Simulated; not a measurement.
Run report: C$_{2}$H$_{11}$B$_{5}$, single-point calculation

System: C$_{2}$H$_{11}$B$_{5}$.
Method: RHF-CCSD(T), frozen core/def2-SVP.

The geometry comes from this level: PBE-D4/def2-SVP.

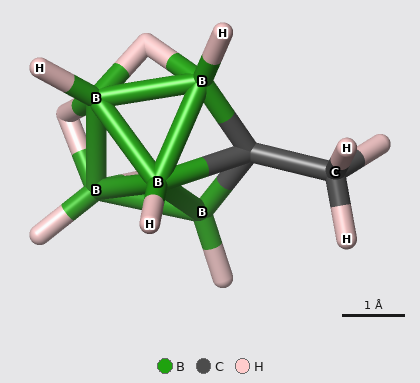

The structure (stick view, seen at a tilt). Bond lengths as drawn: B–B 1.75 to 1.82 Å, B–C 1.53 to 1.75 Å, B–H 1.21 to 1.37 Å, C–C 1.51 Å and C–H 1.11 Å.

The input:
```yaml
crystal:
  periodic: [false, false, false]
  atoms:
    - {symbol: B, position_ang: [-0.877238, 0.548674, 0.835292]}
    - {symbol: B, position_ang: [1.272943, 0.950433, -0.913541]}
    - {symbol: B, position_ang: [0.391338, 1.727343, 0.470280]}
    - {symbol: B, position_ang: [0.819191, 0.027671, 0.506229]}
    - {symbol: B, position_ang: [0.382918, -0.561885, -1.142930]}
    - {symbol: C, position_ang: [-0.684256, -0.675028, -0.057019]}
    - {symbol: C, position_ang: [-1.242013, -2.022181, 0.344124]}
    - {symbol: H, position_ang: [-2.208756, -2.178429, -0.179618]}
    - {symbol: H, position_ang: [-1.448601, -2.090840, 1.430893]}
    - {symbol: H, position_ang: [-0.578192, -2.861185, 0.054566]}
    - {symbol: H, position_ang: [-1.513949, 0.649796, 1.858560]}
    - {symbol: H, position_ang: [2.359864, 1.227294, -1.356811]}
    - {symbol: H, position_ang: [0.752537, 2.643698, 1.166246]}
    - {symbol: H, position_ang: [1.601160, -0.467016, 1.282118]}
    - {symbol: H, position_ang: [0.845946, -1.430051, -1.846205]}
    - {symbol: H, position_ang: [-0.913409, 1.764962, 0.200913]}
    - {symbol: H, position_ang: [0.640738, 2.138959, -0.792700]}
    - {symbol: H, position_ang: [0.399811, 0.607765, -1.860397]}
basis:
  gaussian: {orbitals: def2-SVP, initial_orbitals: start.molden}
correlation: {method: ccsd_t}
scf: {omitted_lower_state_checks: [starts]}
output: {orbitals: {seedname: orbitals}}
```

Machine: 4 threads of Arm Neoverse V1, 23 GiB of memory available, shared host.

Launch command:
```bash
dft run in.yaml --threads 4 --pin off --events-out ev --progress --plain --max-ram 8704MiB
```

What the program printed:
```
Functional definition: HF
  name "HF"
  cite "Fock, Z. Phys. 61, 126 (1930) doi:10.1007/BF01340294"
  parent pbe
  exchange = exact_x
  correlation = 0
these checks for a lower state are left out or cut short: starts
1578 factors; integrals over basis functions are off by at most 1.2e-3 eV
mean field evaluation 1: about -5587.3677 eV, gradient 2.0e1 eV
mean field evaluation 2: about -5588.1829 eV, gradient 7.1e-1 eV
mean field evaluation 4: about -5588.3319 eV, gradient 4.0e-1 eV
mean field evaluation 8: about -5588.3324 eV, gradient 8.0e-6 eV
mean field -5588.33243048 eV, -205.3674289123 hartree, gradient 8.0e-6 eV, S^2 0.000000; 0 other end points of the search recorded, 0 dependent functions left out
7 core orbitals not correlated: weight in the atoms' cores, before any rotation towards them, 1.000 or more for the frozen orbitals, at most 0.000 for the correlated occupied ones
reference -5588.33243048 eV, -205.3674289123 hartree; 17, 17 occupied and 129, 129 virtual orbitals, 1578 factors
second order -21.45941240 eV of doubles, -0.00000000 eV of singles
cycle   1  -22.57015186 eV  change    -1.1e0 eV  update   1.1e-1
cycle   2  -23.22422993 eV  change   -6.5e-1 eV  update   3.0e-2
cycle   3  -23.32394977 eV  change   -1.0e-1 eV  update   1.3e-2
cycle   4  -23.32084824 eV  change    3.1e-3 eV  update   3.2e-3
cycle   5  -23.32097674 eV  change   -1.3e-4 eV  update   1.4e-3
cycle   6  -23.32070221 eV  change    2.7e-4 eV  update   4.3e-4
cycle   7  -23.32052847 eV  change    1.7e-4 eV  update   1.6e-4
cycle   8  -23.32054660 eV  change   -1.8e-5 eV  update   5.2e-5
cycle   9  -23.32054393 eV  change    2.7e-6 eV  update   1.7e-5
```

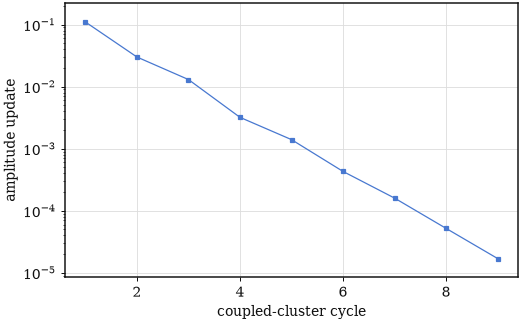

Convergence of the coupled-cluster equations: amplitude update against the coupled-cluster cycle. The residual falls at every step.

```
perturbative correction -0.96457521 eV, -0.0354474852 hartree
Total energy: -5612.61754962 eV, -206.2598905796 hartree
Checks for a lower state left out: starts
```

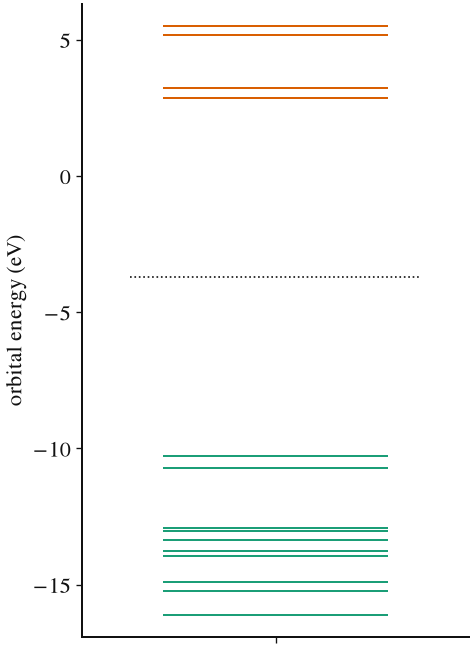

Orbital energies near the frontier; the dotted line parts filled from empty levels, and levels within 0.02 eV of each other stand side by side. Highest filled −10.29 eV, lowest empty 2.87 eV, 13.16 eV apart.

Key numbers:

```json
{"quantity": "outcome", "value": "converged"}
{"quantity": "total energy", "value": "−5612.6175 eV"}
{"quantity": "mean-field energy", "value": "−5588.3324 eV"}
{"quantity": "CCSD correlation", "value": "−23.3205 eV"}
{"quantity": "(T) correction", "value": "−0.9646 eV"}
{"quantity": "T1 diagnostic", "value": "0.010"}
{"quantity": "SCF solution under orbital rotations", "value": "stable"}
{"quantity": "HOMO", "value": "−10.29 eV"}
{"quantity": "LUMO", "value": "2.87 eV"}
{"quantity": "wall time", "value": "30 s (CPU time 1.9 min)"}
{"quantity": "peak memory", "value": "1.5 GiB"}
```
